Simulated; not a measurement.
## STM study: MgAu(100) (Pm-3m bulk, 7 atomic planes (those closer than 0.6 Å count as one), 10 Å, Au-terminated, slab composition Au4Mg3)

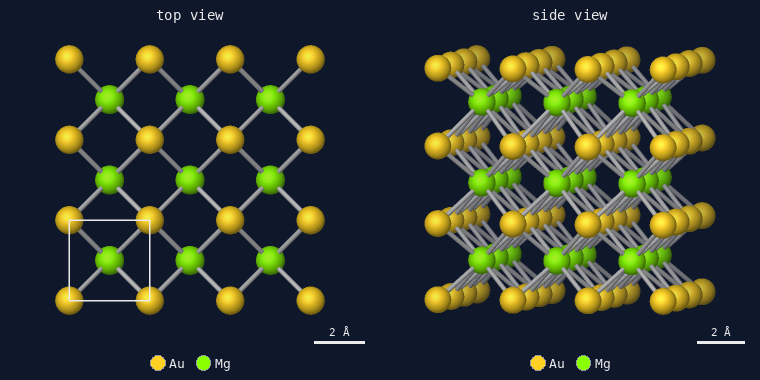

The relaxed structure from above and from the side.

Theory: DFT PBE, scalar-relativistic, plane waves, PAW. Cutoff 420 eV, 15 × 15 k-points, Gaussian smearing 0.1 eV, dipole correction. The slab is a cut without reconstruction beyond its cell, at the source's lattice constants, with its lower half held fixed and the rest relaxed. No spin polarisation. Spin–orbit coupling is left out; with Au it can shift levels and gaps. The run couldn't confirm all of its levels under its output density. The run warns that the functional's potential is rough in the thin density of the vacuum, where the tip is; weak contrasts and barriers may feel it. On this mesh the free atoms still feel up to 0.11 eV/Å.

Model: Tersoff–Hamann, s-wave tip, no tip–sample forces. Bias windows are sharp sums over the levels of the k mesh.

```yaml
crystal:
  lattice:
    - [3.25900, 0.00000, 0.00000]
    - [0.00000, 3.25900, 0.00000]
    - [0.00000, 0.00000, 27.77700]
  atoms:
    - { symbol: Au, position: [0.00000, 0.00000, 0.32401] }
    - { symbol: Mg, position: [0.50000, 0.50000, 0.38267] }
    - { symbol: Au, position: [0.00000, 0.00000, 0.44134] }
    - { symbol: Mg, position: [0.50000, 0.50000, 0.50218] }
    - { symbol: Au, position: [0.00000, 0.00000, 0.56096] }
    - { symbol: Mg, position: [0.50000, 0.50000, 0.62663] }
    - { symbol: Au, position: [0.00000, 0.00000, 0.68065] }
```

The last single point, restarted from the relaxation's density, took 2.7 min on 1 thread of Arm Neoverse N1, on a shared host, peak memory 0.73 GiB.

### 1. One image

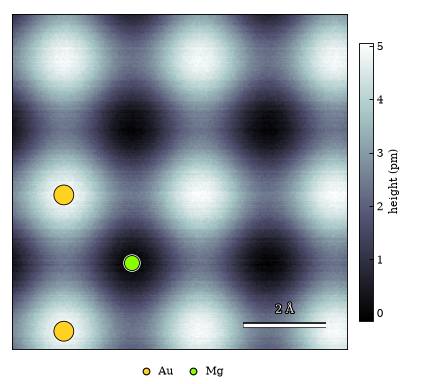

Constant-current image at a set point of 1.4 × 10⁻⁵ e/Å³ of this surface, sample bias +1.00 V. The atoms seen from above are drawn over one corner (deeper ones smaller). Noise was added to mimic a scan.

Assign the bright and dark features to the surface structure.

Answer. The brightest spots lie over the top Au atoms; the darkest points are over the sites above the Mg atoms 1.5 Å below the top plane. The corrugation is 5 pm at a mean tip height of 4.5 Å. So weak a contrast (5 pm) depends on the k-mesh and on the tip.

### 2. Approach curves

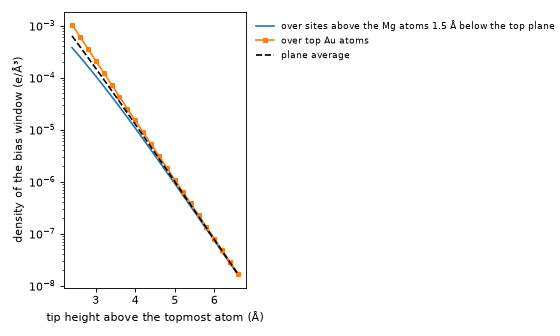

Approach curves over this surface at a sample bias of −1.00 V.

How fast does the current decay, and what apparent barrier height does that imply?

Answer. Near 4 Å the plane average falls as exp(−2.52 z/Å), a factor of 12 per ångström, which gives an apparent barrier of 6.0 eV (0.952 eV Å² times the slope squared). The vacuum level lies 4.67 eV above zero bias. The apparent barrier is above 4.67 eV. At 4 Å the 0.25 eV of states nearest the highest filled state carry 29 % of the density. The value exceeds even the 5.67 eV between the vacuum level and the deepest states of the window, so their depth alone doesn't explain it. States away from the zone centre decay faster, since their momentum along the surface adds to the barrier, and that may account for the rest.

### 3. Barrier map

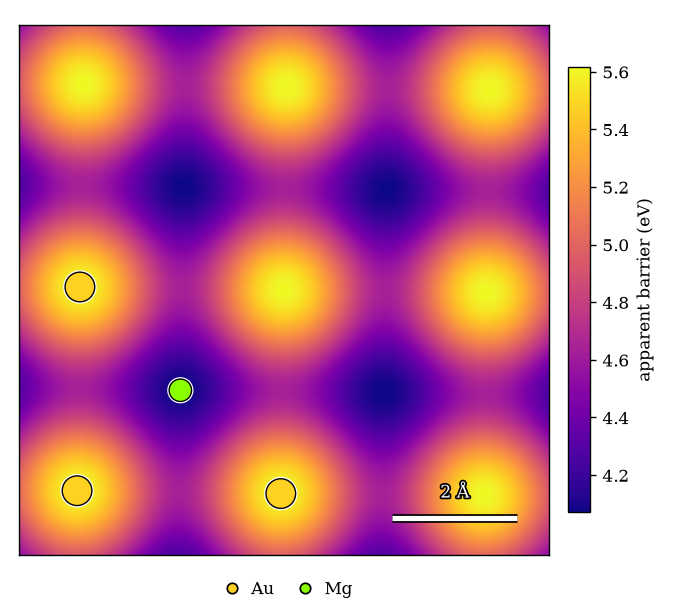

Map of the apparent barrier height, 0.952 eV Å² × (d ln I/dz)², 3.0 Å above this surface at +0.50 V; lighter colours are higher.

Where is the apparent barrier highest and lowest, and over what range?

Answer. It is highest, 5.6 eV, over the top Au atoms, and lowest, 4.1 eV, over the sites above the Mg atoms 1.5 Å below the top plane. The vacuum level lies 4.67 eV above zero bias.
